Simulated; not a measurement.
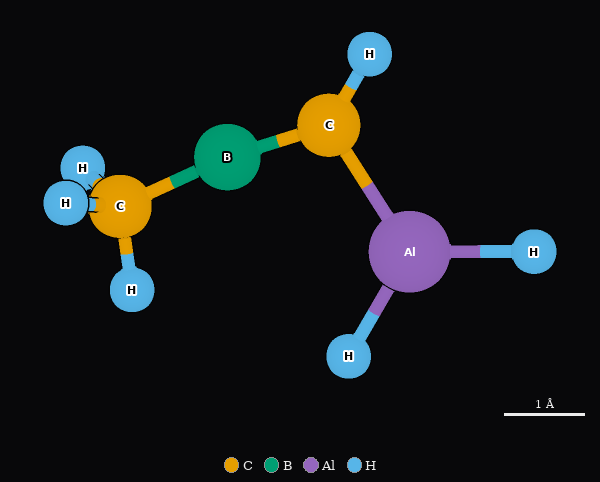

*The structure (ball-and-stick view, seen at a tilt). Sticks mark near contacts.*

Bond lengths as drawn: Al–C 1.92 Å, Al–H 1.59 Å, B–C 1.37 to 1.53 Å and C–H 1.08 to 1.10 Å.

**Single-point calculation, with input and output: C2H6AlB**

The run: single-point calculation of C2H6AlB. Method and program: RKS PBE-D4/def2-TZVPP.

The geometry is a minimum found at another level. The geometry comes from this level: PBE0-D4/def2-TZVP.

### The input
```yaml
crystal:
  periodic: [false, false, false]
  atoms:
    - {symbol: C, position_ang: [-0.488939, 0.064423, -1.734701]}
    - {symbol: B, position_ang: [0.448732, -0.247634, -0.571057]}
    - {symbol: C, position_ang: [1.165710, -0.463761, 0.573561]}
    - {symbol: Al, position_ang: [-0.014093, 0.175331, 1.943393]}
    - {symbol: H, position_ang: [-0.769316, -0.836493, -2.285468]}
    - {symbol: H, position_ang: [-0.048306, 0.780482, -2.432380]}
    - {symbol: H, position_ang: [-1.406685, 0.510004, -1.336243]}
    - {symbol: H, position_ang: [2.126500, -0.862702, 0.858892]}
    - {symbol: H, position_ang: [0.416410, 0.117459, 3.468754]}
    - {symbol: H, position_ang: [-1.430013, 0.762871, 1.515259]}
basis:
  gaussian: {orbitals: def2-TZVPP}
hamiltonian: {xc: pbe, dispersion: d4}
```

Run as:
```bash
dft run in.yaml --threads 2 --pin off --events-out ev --progress --plain --max-ram 4352MiB
```

### Output
```
Functional definition: PBE
  name "PBE"
  cite "Perdew, Burke & Ernzerhof, Phys. Rev. Lett. 77, 3865 (1996) doi:10.1103/PhysRevLett.77.3865"
  parent pbe
  parameter kappa = 0.804
  parameter beta = 0.06672455060314922
  exchange = pbe_x(kappa = kappa, mu = beta*pi^2/3)
  correlation = pbe_c(beta = beta)
1152 factors; their error is unknown
mean field evaluation 1: about -9419.4609 eV, gradient 8.7e1 eV
mean field evaluation 2: about -9379.1233 eV, gradient 1.2e2 eV
mean field evaluation 4: about -9436.6802 eV, gradient 1.3e1 eV
mean field evaluation 8: about -9437.2028 eV, gradient 8.7e-2 eV
mean field evaluation 16: about -9437.1824 eV, gradient 8.6e-5 eV
mean field -9437.18235478 eV, -346.8100547864 hartree, gradient 3.1e-5 eV, S^2 0.000000; 0 other end points of the search recorded, 0 dependent functions left out
reference -9437.18240383 eV, -346.8100565889 hartree; 18, 18 occupied and 201, 201 virtual orbitals, 1152 factors
Total energy: -9437.36516834 eV, -346.8167730605 hartree
```

### Results in brief

- outcome: converged
- total energy: −9437.3652 eV
- mean-field energy: −9437.1824 eV
- dispersion energy: −0.1828 eV
- SCF solution under orbital rotations: stable
- hardware: 2 threads of Arm Neoverse V1, 23 GiB of memory available, shared host
- wall time: 2.9 s (CPU time 5.3 s)
- peak memory: 0.23 GiB
